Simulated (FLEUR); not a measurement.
# Magnetic state of EuO from several starts, part 2 of 3

Wanted: the moments of EuO and the energy of each order that was tried.

FLEUR MaX-R8.1; PBEsol with U = 6.7 eV, J = 0.7 eV on Eu f; all-electron FLAPW, Dirac cores, scalar-relativistic bands.

So far, largest spin moment in the muffin-tin sphere (μB): step 2 (run 1 (ferro +)) 6.95.

## Step 3: Run 2 (antiferro q=(0,1/2,1/2) +-)

Another pattern of signs weighs the neighbour shells otherwise.

The cell is doubled to 4 atoms to hold this order. The mesh is halved along the doubled vector, so that both cells sample the same points. The k list default-1 (kpts.xml, not shown) is a Γ-centred 8×4×8 mesh.

The input, inp.xml:

```
<?xml version="1.0" encoding="UTF-8" standalone="no"?>
<fleurInput fleurInputVersion="0.39">
   <comment>
      EuO
   </comment>
   <calculationSetup>
      <cutoffs Kmax="3.6" Gmax="10.8" GmaxXC="10.8" numbands="0"/>
      <scfLoop itmax="130" minDistance="0.0001" maxIterBroyd="15" imix="Anderson" alpha="0.05" precondParam="0.0" spinf="2.0" sdNocoIR="T"/>
      <coreElectrons ctail="T" frcor="F" kcrel="0" coretail_lmax="0"/>
      <xcFunctional name="PBEs" relativisticCorrections="F"/>
      <magnetism jspins="2"/>
      <soc l_soc="F" theta="0.0" phi="0.0" spav="F"/>
      <expertModes spex="0" secvar="F"/>
      <geometryOptimization l_f="F" forcealpha="1.0" forcemix="BFGS" epsdisp="0.00001" epsforce="0.00001"/>
      <ldaU l_linMix="F" mixParam="0.05" spinf="1.0"/>
   </calculationSetup>
   <cell>
      <bzIntegration valenceElectrons="46.0" mode="hist" fermiSmearingEnergy="0.00110248">
         <kPointListSelection listName="default-1"/>
         <xi:include xmlns:xi="http://www.w3.org/2001/XInclude" href="kpts.xml"> </xi:include>
      </bzIntegration>
      <xi:include xmlns:xi="http://www.w3.org/2001/XInclude" href="sym.xml"> </xi:include>
      <bulkLattice scale="1.0">
         <bravaisMatrix>
            <row-1>    0.0000000000000000     4.8602811061649698     4.8602811061649698</row-1>
            <row-2>    9.7205622123299396     0.0000000000000000     9.7205622123299396</row-2>
            <row-3>    9.7205622123299396     4.8602811061649698     4.8602811061649698</row-3>
         </bravaisMatrix>
      </bulkLattice>
   </cell>
   <atomSpecies>
      <species name="Europium (7.000" element="Eu" atomicNumber="63">
         <mtSphere radius="2.8" gridPoints="925" logIncrement="0.014"/>
         <atomicCutoffs lmax="10" lnonsphr="8"/>
         <electronConfig flipSpins="F">
            <coreConfig>(1s1/2) (2s1/2) (2p1/2) (2p3/2) (3s1/2) (3p1/2) (3p3/2) (4s1/2) (3d3/2) (3d5/2) (4p1/2) (4p3/2) (4d3/2) (4d5/2)</coreConfig>
            <valenceConfig>(5s1/2) (5p1/2) (5p3/2) (6s1/2) (4f5/2) (4f7/2)</valenceConfig>
            <stateOccupation state="(4f5/2)" spinUp="3.0" spinDown="0.0"/>
            <stateOccupation state="(4f7/2)" spinUp="4.0" spinDown="0.0"/>
         </electronConfig>
         <energyParameters s="6" p="6" d="5" f="4"/>
         <ldaU l="3" U="6.7" J="0.7" l_amf="F"/>
         <lo type="SCLO" l="0" n="5" eDeriv="0"/>
         <lo type="SCLO" l="1" n="5" eDeriv="0"/>
      </species>
      <species name="Europium (-7.000" element="Eu" atomicNumber="63">
         <mtSphere radius="2.8" gridPoints="925" logIncrement="0.014"/>
         <atomicCutoffs lmax="10" lnonsphr="8"/>
         <electronConfig flipSpins="F">
            <coreConfig>(1s1/2) (2s1/2) (2p1/2) (2p3/2) (3s1/2) (3p1/2) (3p3/2) (4s1/2) (3d3/2) (3d5/2) (4p1/2) (4p3/2) (4d3/2) (4d5/2)</coreConfig>
            <valenceConfig>(5s1/2) (5p1/2) (5p3/2) (6s1/2) (4f5/2) (4f7/2)</valenceConfig>
            <stateOccupation state="(4f5/2)" spinUp="0.0" spinDown="3.0"/>
            <stateOccupation state="(4f7/2)" spinUp="0.0" spinDown="4.0"/>
         </electronConfig>
         <energyParameters s="6" p="6" d="5" f="4"/>
         <ldaU l="3" U="6.7" J="0.7" l_amf="F"/>
         <lo type="SCLO" l="0" n="5" eDeriv="0"/>
         <lo type="SCLO" l="1" n="5" eDeriv="0"/>
      </species>
      <species name="Oxygen (O)" element="O" atomicNumber="8">
         <mtSphere radius="1.71" gridPoints="565" logIncrement="0.019"/>
         <atomicCutoffs lmax="6" lnonsphr="4"/>
         <electronConfig flipSpins="F">
            <coreConfig>(1s1/2)</coreConfig>
            <valenceConfig>(2s1/2) (2p1/2) (2p3/2)</valenceConfig>
            <stateOccupation state="(2p1/2)" spinUp="0.666667" spinDown="0.666667"/>
            <stateOccupation state="(2p3/2)" spinUp="1.333333" spinDown="1.333333"/>
         </electronConfig>
         <energyParameters s="2" p="2" d="3" f="4"/>
      </species>
   </atomSpecies>
   <atomGroups>
      <atomGroup species="Europium (7.000">
         <relPos label="                   1">.0000000000 .0000000000 .0000000000</relPos>
         <force calculate="T" relaxXYZ="TTT"/>
      </atomGroup>
      <atomGroup species="Europium (-7.000">
         <relPos label="                   2">.0000000000 1.000/2.000 .0000000000</relPos>
         <force calculate="T" relaxXYZ="TTT"/>
      </atomGroup>
      <atomGroup species="Oxygen (O)">
         <relPos label="                   3">1.000/2.000 .0000000000 1.000/2.000</relPos>
         <force calculate="T" relaxXYZ="TTT"/>
      </atomGroup>
      <atomGroup species="Oxygen (O)">
         <relPos label="                   4">1.000/2.000 1.000/2.000 1.000/2.000</relPos>
         <force calculate="T" relaxXYZ="TTT"/>
      </atomGroup>
   </atomGroups>
   <output dos="F" band="F" slice="F">
      <bandDOS minEnergy="-.5*Htr" maxEnergy="0.5*Htr" sigma="0.015" storeEVData="T"/>
      <plotting iplot="0" polar="F">
         <plot TwoD="T" vec1="  1.0  0.0  0.0" vec2="  0.0  1.0  0.0" vec3="  0.0  0.0  1.0" zero="  0.0  0.0  0.0" file="plot"/>
      </plotting>
      <moessbauerParams electricFieldGradient="F" isomerShift="F" coreHyperfine="F" valenceHyperfine="F"/>
   </output>
</fleurInput>
```

The input, crystal.txt:

```
EuO
&input film=F cartesian=F /
0.00000000000  2.57195000000  2.57195000000
5.14390000000  0.00000000000  5.14390000000
5.14390000000  2.57195000000  2.57195000000
1.8897261246
1.0 1.0 1.0

4
63 0.00000000000  0.00000000000  0.00000000000 : 7.000
63 0.00000000000  0.50000000000  0.00000000000 : -7.000
8 0.50000000000  0.00000000000  0.50000000000
8 0.50000000000  0.50000000000  0.50000000000

&kpt div1=8 div2=4 div3=8 gamma=T /
```

Run with:

```
> OMP_NUM_THREADS=1 inpgen -f crystal.txt > inpgen.log  # inp.xml is then edited as shown
> OMP_NUM_THREADS=1 mpirun -n 4 fleur_MPI > fleur.log
```

Log:

```text
[banner, memory and clock lines left out]
Welcome to FLEUR        (www.flapw.de)
      MaX-Release 8.1          (www.max-centre.eu)

 ========== k-point set info ==========
 Selected k-point list: default-1
 k-point list type: mesh
 0 x 0 x 0
 Number of k points: 80

 ------------Calculation Setup---------------------------
 Number of PE/node        :            4
 Number of OMP-threads    :            1
 k-points in parallel     :            4
 pe's per k-point         :            1
 No of k-point loops      :           20
 Eigenvalue solver        :       lapack
 Number of basis functions:          404
 Approximate size of matrices (H+S) per k-point:         0.002 GB
 Iteration:     1   Distance:      19.25348308 me/bohr^3
 Iteration:     2   Distance:      15.77266257 me/bohr^3
 Iteration:     3   Distance:       6.18659288 me/bohr^3
 Iteration:     4   Distance:       5.55372169 me/bohr^3
 Iteration:     5   Distance:       3.62347382 me/bohr^3
 Iteration:     6   Distance:       0.77254764 me/bohr^3
 Iteration:     7   Distance:       0.65446294 me/bohr^3
 Iteration:     8   Distance:       0.28938515 me/bohr^3
 Iteration:     9   Distance:       0.10671135 me/bohr^3
 Iteration:    10   Distance:       0.02837089 me/bohr^3
 Iteration:    11   Distance:       0.02786479 me/bohr^3
 Iteration:    12   Distance:       0.00782444 me/bohr^3
 Iteration:    13   Distance:       0.00736263 me/bohr^3
 Iteration:    14   Distance:       0.00100077 me/bohr^3
 Iteration:    15   Distance:       0.00037190 me/bohr^3
 Iteration:    16   Distance:       0.00029549 me/bohr^3
 Iteration:    17   Distance:       0.00006873 me/bohr^3

 ********************************************************************
 Run finished successfully
 Stop message:
   all done
 ********************************************************************

--- out.xml (last complete iteration) ---
<iteration numberForCurrentRun="   17" overallNumber="   17">
         [... left out ...]
         <bandgap value="0.6255038210" units="eV"/>
         <sumValenceSingleParticleEnergies value="-3.2736112980" units="Htr"/>
         <FermiEnergy value="0.3017813428" units="Htr"/>
         <valenceDensity>
            <mtCharges spin="1">
               <mtCharge atomType="1" total="11.1059305" s="1.0469799" p="2.9486164" d="0.2146124" f="6.8865770"/>
               <mtCharge atomType="2" total="4.1891166" s="1.0394158" p="2.9188780" d="0.1838121" f="0.0377384"/>
               <mtCharge atomType="3" total="2.7124637" s="0.8292149" p="1.8802162" d="0.0025082" f="0.0004336"/>
               <mtCharge atomType="4" total="2.6798889" s="0.8271991" p="1.8488961" d="0.0031526" f="0.0005333"/>
            </mtCharges>
            <mtCharges spin="2">
               <mtCharge atomType="1" total="4.1891166" s="1.0394158" p="2.9188780" d="0.1838121" f="0.0377384"/>
               <mtCharge atomType="2" total="11.1059305" s="1.0469799" p="2.9486164" d="0.2146124" f="6.8865770"/>
               <mtCharge atomType="3" total="2.6798889" s="0.8271991" p="1.8488961" d="0.0031526" f="0.0005333"/>
               <mtCharge atomType="4" total="2.7124637" s="0.8292149" p="1.8802162" d="0.0025082" f="0.0004336"/>
            </mtCharges>
            <spinDependentCharge spin="1" total="23.0000000" interstitial="2.3126002" mtSpheres="20.6873998"/>
            <spinDependentCharge spin="2" total="23.0000000" interstitial="2.3126002" mtSpheres="20.6873998"/>
            <totalCharge value="46.0000000000"/>
         </valenceDensity>
         [... left out ...]
         <magneticMomentsInMTSpheres units="muBohr">
            <globalMagMoment atomType="1" vec="0.00000   0.00000   6.91682"/>
            <localMagMoment atomType="1" vec="0.00000   0.00000   6.91682"/>
            <globalMagMoment atomType="2" vec="0.00000   0.00000  -6.91682"/>
            <localMagMoment atomType="2" vec="0.00000   0.00000  -6.91682"/>
            <globalMagMoment atomType="3" vec="0.00000   0.00000   0.03257"/>
            <localMagMoment atomType="3" vec="0.00000   0.00000   0.03257"/>
            <globalMagMoment atomType="4" vec="0.00000   0.00000  -0.03257"/>
            <localMagMoment atomType="4" vec="0.00000   0.00000  -0.03257"/>
         </magneticMomentsInMTSpheres>
         [... left out ...]
         <totalEnergy value="   -21847.6951617197" units="Htr">
            <sumOfEigenvalues value="   -13408.0184496039">
               <coreElectrons value="-13404.7448383059"/>
               <valenceElectrons value="-3.2736112980"/>
            </sumOfEigenvalues>
            <densityCoulombPotentialIntegral value="-36495.3346599150"/>
            <densityEffectivePotentialIntegral value="-37148.6411200827"/>
            <chargeDenXCDenIntegral value="-496.5747414658"/>
            <FockExchangeEnergyValence value="0.0000000000"/>
            <FockExchangeEnergyCore value="0.0000000000"/>
         [... left out ...]
            <dftUCorrection value="-1.4939465329"/>
            <tkbTimesEntropy value="0.0000000000"/>
            <freeEnergy value="-21847.6951617197"/>
            <extrapolationTo0K value="-21847.6951617197"/>
         </totalEnergy>
         [... left out ...]
         <ldaUDensityMatrixConvergence>
            <distance spin="1" distance="0.000002"/>
            <distance spin="2" distance="0.000002"/>
         </ldaUDensityMatrixConvergence>
         <densityConvergence units="me/bohr^3">
            <chargeDensity spin="1" distance="0.0000459203"/>
            <chargeDensity spin="2" distance="0.0000459203"/>
            <overallChargeDensity distance="0.0000609226"/>
            <spinDensity distance="0.0000687252"/>
         </densityConvergence>
      </iteration>
```

The job ended after 68 s (4 MPI ranks of Arm Neoverse V1, shared host; peak memory 0.44 GiB).

Spin moment in the muffin-tin sphere by atom:

| atom | spin moment in the muffin-tin sphere (μB) |
| --- | --- |
| Eu1 | 6.92 |
| Eu2 | -6.92 |
| O3 | 0.03 |
| O4 | -0.03 |

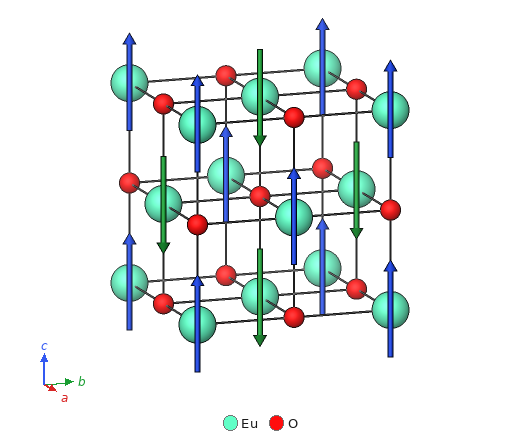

Spin moment in the muffin-tin sphere as arrows, the longest 6.92 μB. Up and down stand for the sign. Arrows give size and sign along the axis of quantisation, drawn up and down the page. The two directions have two colours. Some periodic images of atoms are drawn too.

Numbers from this step:

| Property | Result |
| --- | --- |
| free energy | -594506.0716 eV |
| program's band gap on this mesh (in a metal only a level spacing) | 0.6255 eV |
| magnetization | 0 μB |
| final state | antiferromagnetic |

It lies 24.6 meV a seeded atom over the first start, and its largest moment is 6.92 μB against 6.95 μB.

## Step 4: Start 3: antiferro q=(0,0,1/2) +-

Reversing part of the moments tests the sign of the couplings between them.

This order needs a doubled cell of 4 atoms. The mesh is halved along the doubled vector, so that both cells sample the same points. The k list default-1 (kpts.xml, not shown) is a Γ-centred 8×8×4 mesh.

Changes to inp.xml since step 3:

```diff
@@ -25,4 +25,4 @@
             <row-1>    0.0000000000000000     4.8602811061649698     4.8602811061649698</row-1>
-            <row-2>    9.7205622123299396     0.0000000000000000     9.7205622123299396</row-2>
-            <row-3>    9.7205622123299396     4.8602811061649698     4.8602811061649698</row-3>
+            <row-2>    4.8602811061649698     0.0000000000000000     4.8602811061649698</row-2>
+            <row-3>    9.7205622123299396     9.7205622123299396     0.0000000000000000</row-3>
          </bravaisMatrix>
@@ -77,3 +77,3 @@
       <atomGroup species="Europium (-7.000">
-         <relPos label="                   2">.0000000000 1.000/2.000 .0000000000</relPos>
+         <relPos label="                   2">.0000000000 .0000000000 1.000/2.000</relPos>
          <force calculate="T" relaxXYZ="TTT"/>
@@ -81,7 +81,4 @@
       <atomGroup species="Oxygen (O)">
-         <relPos label="                   3">1.000/2.000 .0000000000 1.000/2.000</relPos>
-         <force calculate="T" relaxXYZ="TTT"/>
-      </atomGroup>
-      <atomGroup species="Oxygen (O)">
-         <relPos label="                   4">1.000/2.000 1.000/2.000 1.000/2.000</relPos>
+         <relPos label="                   3">1.000/2.000 1.000/2.000 1.000/4.000</relPos>
+         <relPos label="                   4">1.000/2.000 1.000/2.000 -1.000/4.000</relPos>
          <force calculate="T" relaxXYZ="TTT"/>
```

The input, crystal.txt:

```
EuO
&input film=F cartesian=F /
0.00000000000  2.57195000000  2.57195000000
2.57195000000  0.00000000000  2.57195000000
5.14390000000  5.14390000000  0.00000000000
1.8897261246
1.0 1.0 1.0

4
63 0.00000000000  0.00000000000  0.00000000000 : 7.000
63 0.00000000000  0.00000000000  0.50000000000 : -7.000
8 0.50000000000  0.50000000000  0.25000000000
8 0.50000000000  0.50000000000  0.75000000000

&kpt div1=8 div2=8 div3=4 gamma=T /
```

Log:

```text
[banner, memory and clock lines left out]
Welcome to FLEUR        (www.flapw.de)
      MaX-Release 8.1          (www.max-centre.eu)

 ========== k-point set info ==========
 Selected k-point list: default-1
 k-point list type: mesh
 0 x 0 x 0
 Number of k points: 80

 [... set-up left out ...]
 Iteration:     1   Distance:      19.25722288 me/bohr^3
 Iteration:     2   Distance:      15.77325053 me/bohr^3
 Iteration:     3   Distance:       6.18694399 me/bohr^3
 Iteration:     4   Distance:       5.55446164 me/bohr^3
 Iteration:     5   Distance:       3.60118562 me/bohr^3
[...]
[... left out ...]
            <freeEnergy value="-21847.6954040069"/>
            <extrapolationTo0K value="-21847.6954040069"/>
         </totalEnergy>
         [... left out ...]
         <ldaUDensityMatrixConvergence>
            <distance spin="1" distance="0.000002"/>
            <distance spin="2" distance="0.000002"/>
         </ldaUDensityMatrixConvergence>
         <densityConvergence units="me/bohr^3">
            <chargeDensity spin="1" distance="0.0000233587"/>
            <chargeDensity spin="2" distance="0.0000233587"/>
            <overallChargeDensity distance="0.0000358719"/>
            <spinDensity distance="0.0000299286"/>
         </densityConvergence>
      </iteration>
```

Elapsed: 59 s, on 4 MPI ranks; peak memory 0.38 GiB.

Spin moment in the muffin-tin sphere by atom:

```csv
atom,spin moment in the muffin-tin sphere (μB)
Eu1,6.93
Eu2,-6.93
O3,0.00
O4,0.00
```

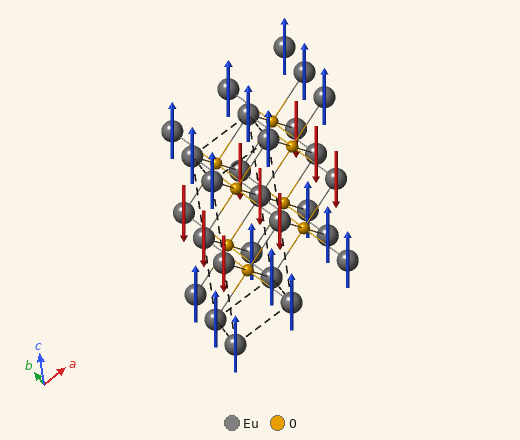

Spin moment in the muffin-tin sphere as arrows, the longest 6.93 μB. Up and down stand for the sign. Arrows give size and sign along the axis of quantisation, drawn up and down the page. The two directions have two colours. Bonds to atoms that aren't drawn are left out. 2×2×1 cells are drawn. Some periodic images of atoms are drawn too.

Numbers from this step:

* free energy: -594506.0782 eV
* program's band gap on this mesh (in a metal only a level spacing): 0.7764 eV
* magnetization: 0 μB
* final state: antiferromagnetic

It lies 21.3 meV a seeded atom over the first start, and its largest moment is 6.93 μB against 6.95 μB.

## Step 5: The states side by side

Free energies are divided by the number of seeded atoms, so that cells of unlike size compare. Wavevectors q in the names are fractions of the primitive cell's reciprocal vectors.

Orders:

```
                     start                                  final state  typed order kept  energy over the lowest (meV a seeded atom)  largest sphere moment (μB)  net moment (μB a primitive cell)  mesh matched  CPU time (s)
                   ferro +  ferromagnetic, with opposed induced moments               yes                                           0                       6.948                                 7           yes         46.21
antiferro q=(0,1/2,1/2) +-                            antiferromagnetic               yes                                       24.64                       6.917                                 0           yes         270.4
  antiferro q=(0,0,1/2) +-                            antiferromagnetic               yes                                       21.35                       6.928                                 0           yes         235.8
```

(Part 2 of 3 ends here.)

[Logs and program files are shortened in this print: banners, set-up blocks, solver, clock and traceback lines can be left out without a mark of their own.]

[Logs are printed without paths, hosts, clocks, repeated set-up lines and the standing remarks that a program may print on its own settings, such as how far it seeks lower states.]

[Hosts, paths, dates, database ids (printed as entryN), source tags and the programs' standing remarks are cut or masked in the printed files.]

[Where a cell is said to come from a database of computed structures, the database is the Materials Project.]
